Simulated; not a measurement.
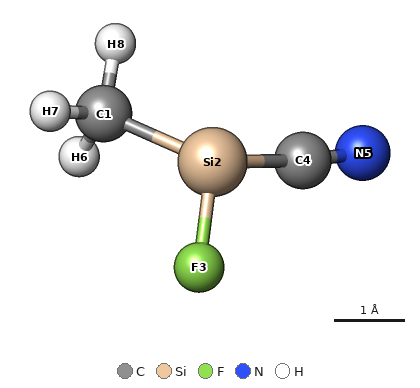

**Figure 1.** The input geometry (ball-and-stick view, seen at a tilt; atoms are numbered from 1 in the order of the input).

**Run report: C$_{2}$H$_{3}$FNSi, molecular dynamics (part 1 of 2)**

C$_{2}$H$_{3}$FNSi, multiplicity 2, computed with ROKS revPBE/6-31G*.

The geometry comes from this level: PBE0-D4/def2-TZVP. Figures and captions count atoms from 1; the log counts them from 0 in places.

**Input**
```yaml
crystal:
  periodic: [false, false, false]
  atoms:
    - {symbol: C, position_ang: [-0.720071, -0.694714, 0.614586]}
    - {symbol: Si, position_ang: [0.648158, 0.537442, 0.407396]}
    - {symbol: F, position_ang: [2.073131, -0.168594, 0.549192]}
    - {symbol: C, position_ang: [0.585762, 1.270804, -1.285939]}
    - {symbol: N, position_ang: [0.501086, 1.829683, -2.291991]}
    - {symbol: H, position_ang: [-0.589714, -1.510998, -0.101938]}
    - {symbol: H, position_ang: [-0.723730, -1.107282, 1.624658]}
    - {symbol: H, position_ang: [-1.682420, -0.213441, 0.428135]}
basis:
  gaussian: {orbitals: "6-31G*"}
magnetization: {spin_polarized: false, initial_magnetization: 1}
hamiltonian: {xc: {name: revPBE}}
md: {timestep: 2 fs, n_steps: 30, ensemble: nvt_nose_hoover, temperature: 300, initial_velocities: maxwell_boltzmann, seed: 707}
```

Machine: 4 threads of Intel Xeon @ 2.80GHz, 23 GiB of memory available, shared host.

Launched with:
```bash
dft run in.yaml --threads 4 --pin off --events-out ev --progress --plain --max-ram 10444MiB
```

**Output**
```
Functional definition: revPBE
  name "revPBE"
  cite "Zhang & Yang, Phys. Rev. Lett. 80, 890 (1998) doi:10.1103/PhysRevLett.80.890"
  cite "Perdew, Burke & Ernzerhof, Phys. Rev. Lett. 77, 3865 (1996) doi:10.1103/PhysRevLett.77.3865"
  parameter kappa = 1.245
  parameter beta = 0.06672455060314922
  exchange = pbe_x(kappa = kappa, mu = beta*pi^2/3)
  correlation = pbe_c(beta = beta)
964 factors; their error is unknown
mean field evaluation 1: about -14193.0298 eV, gradient 6.6e1 eV
mean field evaluation 2: about -14140.6184 eV, gradient 1.3e2 eV
mean field evaluation 4: about -14202.5185 eV, gradient 1.6e1 eV
mean field evaluation 8: about -14203.3981 eV, gradient 7.2e-1 eV
mean field evaluation 16: about -14203.3294 eV, gradient 1.5e-3 eV
mean field -14203.32937865 eV, -521.9627273031 hartree, gradient 5.2e-5 eV, S^2 0.750000; 0 other end points of the search recorded, 0 dependent functions left out
the calculation of the forces begins
reference -14203.32941546 eV, -521.9627286559 hartree; 23, 22 occupied and 62, 63 virtual orbitals, 964 factors
md step     0: t =     0.00 fs  T =   300.0 K  F+E_penalty+E_count = -14203.32937865 eV  E_kin = 0.232668 eV  conserved = -14203.09671066 eV  (40 SCF iters)
these checks for a lower state are left out or cut short: starts, cluster_reference, orbital_swaps, neighbouring_geometries, increment
964 factors; their error is unknown
mean field evaluation 32: about -14203.3504 eV, gradient 9.7e-4 eV
mean field -14203.35040996 eV, -521.9635001894 hartree, gradient 1.9e-5 eV, S^2 0.750000; 0 other end points of the search recorded, 0 dependent functions left out
the calculation of the forces begins
reference -14203.35044682 eV, -521.9635015440 hartree; 23, 22 occupied and 62, 63 virtual orbitals, 964 factors
md step     1: t =     2.00 fs  T =   321.7 K  F+E_penalty+E_count = -14203.35040996 eV  E_kin = 0.249505 eV  conserved = -14203.10090305 eV  (32 SCF iters)
[... from here on the SCF iterations and repeated set-up lines of each step are left out, up to the last step ...]
md step     2: t =     4.00 fs  T =   254.3 K  F+E_penalty+E_count = -14203.29261414 eV  E_kin = 0.197245 eV  conserved = -14203.09535880 eV  (32 SCF iters)
md step     3: t =     6.00 fs  T =   185.8 K  F+E_penalty+E_count = -14203.23420270 eV  E_kin = 0.144136 eV  conserved = -14203.09007015 eV  (33 SCF iters)
md step     4: t =     8.00 fs  T =   198.6 K  F+E_penalty+E_count = -14203.24835350 eV  E_kin = 0.154040 eV  conserved = -14203.09437113 eV  (33 SCF iters)
md step     5: t =    10.00 fs  T =   224.0 K  F+E_penalty+E_count = -14203.27352724 eV  E_kin = 0.173757 eV  conserved = -14203.09993232 eV  (33 SCF iters)
md step     6: t =    12.00 fs  T =   192.8 K  F+E_penalty+E_count = -14203.24244078 eV  E_kin = 0.149533 eV  conserved = -14203.09320724 eV  (31 SCF iters)
md step     7: t =    14.00 fs  T =   190.5 K  F+E_penalty+E_count = -14203.23937445 eV  E_kin = 0.147727 eV  conserved = -14203.09211498 eV  (33 SCF iters)
md step     8: t =    16.00 fs  T =   241.8 K  F+E_penalty+E_count = -14203.28463050 eV  E_kin = 0.187505 eV  conserved = -14203.09783094 eV  (33 SCF iters)
md step     9: t =    18.00 fs  T =   260.3 K  F+E_penalty+E_count = -14203.29900944 eV  E_kin = 0.201866 eV  conserved = -14203.09815694 eV  (31 SCF iters)
md step    10: t =    20.00 fs  T =   233.2 K  F+E_penalty+E_count = -14203.27225369 eV  E_kin = 0.180832 eV  conserved = -14203.09276140 eV  (32 SCF iters)
md step    11: t =    22.00 fs  T =   235.7 K  F+E_penalty+E_count = -14203.27380632 eV  E_kin = 0.182801 eV  conserved = -14203.09268816 eV  (32 SCF iters)
md step    12: t =    24.00 fs  T =   257.7 K  F+E_penalty+E_count = -14203.29822654 eV  E_kin = 0.199898 eV  conserved = -14203.10040591 eV  (31 SCF iters)
md step    13: t =    26.00 fs  T =   201.1 K  F+E_penalty+E_count = -14203.25065800 eV  E_kin = 0.155935 eV  conserved = -14203.09719118 eV  (31 SCF iters)
md step    14: t =    28.00 fs  T =   121.8 K  F+E_penalty+E_count = -14203.18048595 eV  E_kin = 0.094451 eV  conserved = -14203.08881259 eV  (32 SCF iters)
md step    15: t =    30.00 fs  T =   135.8 K  F+E_penalty+E_count = -14203.19723119 eV  E_kin = 0.105337 eV  conserved = -14203.09496717 eV  (33 SCF iters)
md step    16: t =    32.00 fs  T =   171.3 K  F+E_penalty+E_count = -14203.22639108 eV  E_kin = 0.132835 eV  conserved = -14203.09703503 eV  (32 SCF iters)
md step    17: t =    34.00 fs  T =   177.1 K  F+E_penalty+E_count = -14203.22865009 eV  E_kin = 0.137366 eV  conserved = -14203.09527333 eV  (32 SCF iters)
md step    18: t =    36.00 fs  T =   183.5 K  F+E_penalty+E_count = -14203.23040299 eV  E_kin = 0.142284 eV  conserved = -14203.09268601 eV  (33 SCF iters)
md step    19: t =    38.00 fs  T =   231.1 K  F+E_penalty+E_count = -14203.26739134 eV  E_kin = 0.179250 eV  conserved = -14203.09342625 eV  (32 SCF iters)
md step    20: t =    40.00 fs  T =   292.4 K  F+E_penalty+E_count = -14203.32236299 eV  E_kin = 0.226773 eV  conserved = -14203.10182406 eV  (32 SCF iters)
md step    21: t =    42.00 fs  T =   258.1 K  F+E_penalty+E_count = -14203.28799661 eV  E_kin = 0.200142 eV  conserved = -14203.09510494 eV  (33 SCF iters)
md step    22: t =    44.00 fs  T =   221.7 K  F+E_penalty+E_count = -14203.25369145 eV  E_kin = 0.171966 eV  conserved = -14203.08988919 eV  (33 SCF iters)
md step    23: t =    46.00 fs  T =   247.0 K  F+E_penalty+E_count = -14203.28296531 eV  E_kin = 0.191535 eV  conserved = -14203.10052889 eV  (33 SCF iters)
md step    24: t =    48.00 fs  T =   210.3 K  F+E_penalty+E_count = -14203.24860998 eV  E_kin = 0.163092 eV  conserved = -14203.09556583 eV  (42 SCF iters)
md step    25: t =    50.00 fs  T =   155.3 K  F+E_penalty+E_count = -14203.20161643 eV  E_kin = 0.120426 eV  conserved = -14203.09203657 eV  (33 SCF iters)
md step    26: t =    52.00 fs  T =   146.6 K  F+E_penalty+E_count = -14203.19457456 eV  E_kin = 0.113661 eV  conserved = -14203.09247055 eV  (34 SCF iters)
md step    27: t =    54.00 fs  T =   183.5 K  F+E_penalty+E_count = -14203.22594171 eV  E_kin = 0.142292 eV  conserved = -14203.09604455 eV  (34 SCF iters)
md step    28: t =    56.00 fs  T =   188.7 K  F+E_penalty+E_count = -14203.23337002 eV  E_kin = 0.146323 eV  conserved = -14203.10044096 eV  (33 SCF iters)
md step    29: t =    58.00 fs  T =   138.4 K  F+E_penalty+E_count = -14203.17977419 eV  E_kin = 0.107369 eV  conserved = -14203.08672516 eV  (34 SCF iters)
these checks for a lower state are left out or cut short: starts, cluster_reference, orbital_swaps, neighbouring_geometries, increment
964 factors; their error is unknown
mean field -14203.22935996 eV, -521.9590516838 hartree, gradient 2.3e-5 eV, S^2 0.750000; 0 other end points of the search recorded, 0 dependent functions left out
the calculation of the forces begins
reference -14203.22939657 eV, -521.9590530293 hartree; 23, 22 occupied and 62, 63 virtual orbitals, 964 factors
964 factors; their error is unknown
mean field evaluation 288: about -14044.7610 eV, gradient 1.8e2 eV
mean field -14203.22935996 eV, -521.9590516838 hartree, gradient 2.4e-5 eV, S^2 0.750000; 1 other end points of the search recorded, 0 dependent functions left out
the calculation of the forces begins
reference -14203.22939657 eV, -521.9590530293 hartree; 23, 22 occupied and 62, 63 virtual orbitals, 964 factors
md step    30: t =    60.00 fs  T =   193.4 K  F+E_penalty+E_count = -14203.22935996 eV  E_kin = 0.150025 eV  conserved = -14203.09465947 eV  (41 SCF iters)
```

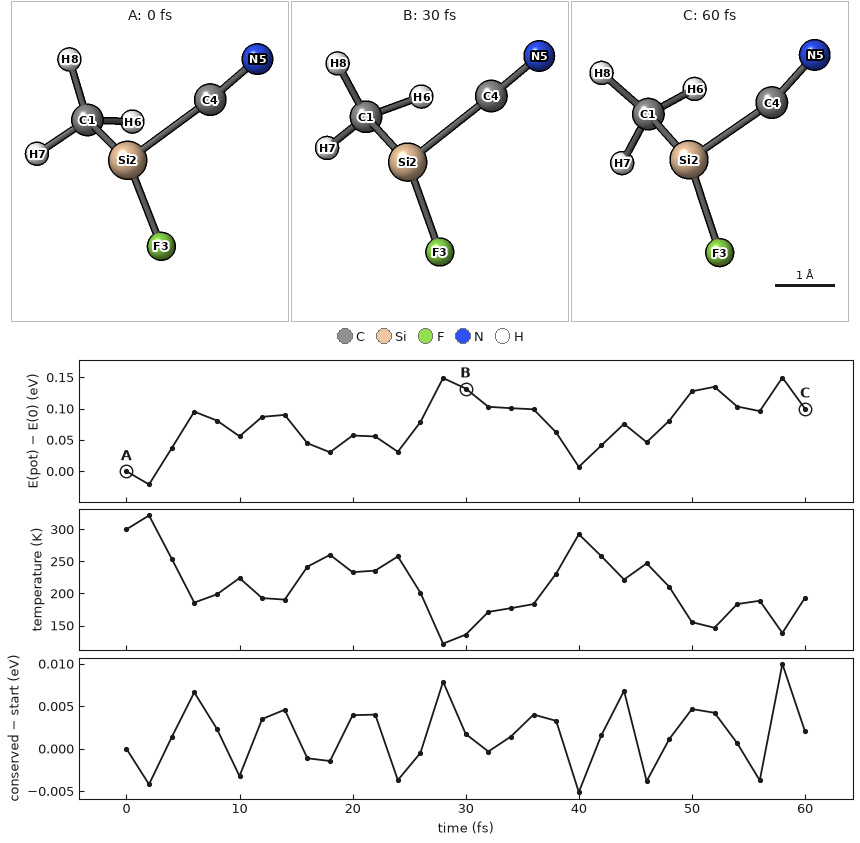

**Figure 2.** Frames of the molecular dynamics (ball-and-stick, seen at a tilt) above the curves, on which the letters mark them. The trajectory kept here has 31 frames over 60 fs. The temperature starts at 300 K, ranges from 122 to 322 K and averages 196 K over the second half. The potential energy ends 0.100 eV above its first value. The conserved quantity stays within 0.015 eV. After an unweighted best fit of the last frame on the first, the root-mean-square displacement is 0.30 Å.

```
Total energy: -14203.22939657 eV, -521.9590530293 hartree
Atom 0 at    -0.792719    -0.664476     0.550328 Å, force     0.186508    -0.321448    -0.135388 eV/Å
Atom 1 at     0.644890     0.533852     0.381591 Å, force     1.470924    -0.383259     0.657659 eV/Å
Atom 2 at     2.156357    -0.170449     0.632475 Å, force    -1.235224     0.451737    -0.239811 eV/Å
Atom 3 at     0.652049     1.280960    -1.287154 Å, force     0.430900    -1.223363     2.097400 eV/Å
Atom 4 at     0.408313     1.797514    -2.291295 Å, force    -0.505152     1.462614    -2.718619 eV/Å
Atom 5 at    -0.996768    -1.248438    -0.386360 Å, force    -0.184637     0.585605     0.437890 eV/Å
Atom 6 at    -0.459111    -1.397185     1.300435 Å, force    -0.205231    -0.094817     0.277184 eV/Å
Atom 7 at    -1.652578    -0.085402     0.956552 Å, force     0.041913    -0.477069    -0.376316 eV/Å
Dipole moment:    -0.353916    -0.345947     0.527414 e Å
```

**Trajectory as extended XYZ (Å, eV, eV/Å), 25 of the 31 frames kept, from step=0 to step=30**
```
8
Properties=species:S:1:pos:R:3:forces:R:3 step=0 time_fs=0.0 energy=-14203.32938 temperature=300.0
C    -0.7201   -0.6947    0.6146   -0.1691  -0.0965   0.0099
Si    0.6482    0.5374    0.4074   -0.6143   0.8230   0.1019
F     2.0731   -0.1686    0.5492    1.2334  -0.5654   0.1731
C     0.5858    1.2708   -1.2859    0.1822  -1.3797   2.4694
N     0.5011    1.8297   -2.2920   -0.2398   1.5633  -2.8189
H    -0.5897   -1.5110   -0.1019    0.0014  -0.3085  -0.2235
H    -0.7237   -1.1073    1.6247   -0.0371  -0.1685   0.3406
H    -1.6824   -0.2134    0.4281   -0.3567   0.1323  -0.0525
8
Properties=species:S:1:pos:R:3:forces:R:3 step=1 time_fs=2.0 energy=-14203.35041 temperature=321.7
C    -0.7297   -0.6937    0.5971    0.1661  -0.0438   1.2296
Si    0.6528    0.5375    0.4129   -0.8155   0.7606  -0.0476
F     2.0779   -0.1692    0.5536    1.1867  -0.5795   0.1848
C     0.5766    1.2603   -1.2796    0.0902   0.1082  -0.0594
N     0.4999    1.8364   -2.3036   -0.0600   0.1849  -0.3677
H    -0.6026   -1.5048   -0.1159   -0.0355  -0.4790  -0.2703
H    -0.6675   -1.0744    1.6482   -0.1670  -0.1183  -0.5249
H    -1.7039   -0.2208    0.4757   -0.3650   0.1667  -0.1445
8
Properties=species:S:1:pos:R:3:forces:R:3 step=2 time_fs=4.0 energy=-14203.29261 temperature=254.3
C    -0.7387   -0.6928    0.5836    0.0091  -0.0920   1.3521
Si    0.6563    0.5385    0.4184   -0.8779   0.6100  -0.1731
F     2.0851   -0.1710    0.5583    1.0060  -0.5192   0.1817
C     0.5677    1.2501   -1.2734    0.0471   1.4552  -2.3004
N     0.4985    1.8436   -2.3163    0.0621  -1.0605   1.7977
H    -0.6169   -1.5170   -0.1403   -0.1360  -0.0553   0.1405
H    -0.6177   -1.0461    1.6517   -0.3275  -0.2519  -0.8206
H    -1.7393   -0.2217    0.5178    0.2170  -0.0864  -0.1779
8
Properties=species:S:1:pos:R:3:forces:R:3 step=4 time_fs=8.0 energy=-14203.24835 temperature=198.6
C    -0.7571   -0.6919    0.5677    0.1647   0.1147   0.2382
Si    0.6597    0.5430    0.4284   -0.6543   0.2938  -0.6665
F     2.1051   -0.1776    0.5688    0.3405  -0.2256   0.1073
C     0.5505    1.2454   -1.2855    0.2515   1.4831  -2.0141
N     0.4963    1.8479   -2.3246    0.0005  -1.1256   1.8086
H    -0.6629   -1.5316   -0.1606   -0.1226   0.3355   0.2991
H    -0.5578   -1.0299    1.5838   -0.3225  -0.8210   0.4912
H    -1.7709   -0.2387    0.5792    0.3422  -0.0549  -0.2638
8
Properties=species:S:1:pos:R:3:forces:R:3 step=5 time_fs=10.0 energy=-14203.27353 temperature=224.0
C    -0.7660   -0.6911    0.5617    0.8249   0.1784   0.7142
Si    0.6600    0.5459    0.4322   -0.4372   0.1245  -0.9377
F     2.1165   -0.1817    0.5745   -0.0586  -0.0308   0.0456
C     0.5429    1.2510   -1.3029    0.4276   0.1845   0.3804
N     0.4953    1.8448   -2.3202   -0.1205   0.0529  -0.2628
H    -0.6940   -1.5190   -0.1505   -0.0049  -0.0933  -0.2567
H    -0.5477   -1.0639    1.5626   -0.3357  -0.7005   0.5244
H    -1.7622   -0.2535    0.5954   -0.2956   0.2843  -0.2074
8
Properties=species:S:1:pos:R:3:forces:R:3 step=6 time_fs=12.0 energy=-14203.24244 temperature=192.8
C    -0.7722   -0.6898    0.5580    1.1069  -0.1204   1.5887
Si    0.6596    0.5490    0.4347   -0.1806  -0.0824  -1.0843
F     2.1278   -0.1859    0.5802   -0.4378   0.1668  -0.0169
C     0.5367    1.2571   -1.3190    0.5613  -1.2261   2.8930
N     0.4939    1.8419   -2.3165   -0.2244   1.3490  -2.5020
H    -0.7254   -1.5099   -0.1502    0.0772  -0.2842  -0.6071
H    -0.5503   -1.1246    1.5615   -0.4577  -0.1945  -0.1552
H    -1.7648   -0.2575    0.6035   -0.4448   0.3918  -0.1163
```

Timing: the run behind this (8 atoms in its input) took 26 s (wall time) on 4 threads of Intel Xeon at 2.8 GHz. The machine was shared, and the program was a development build.
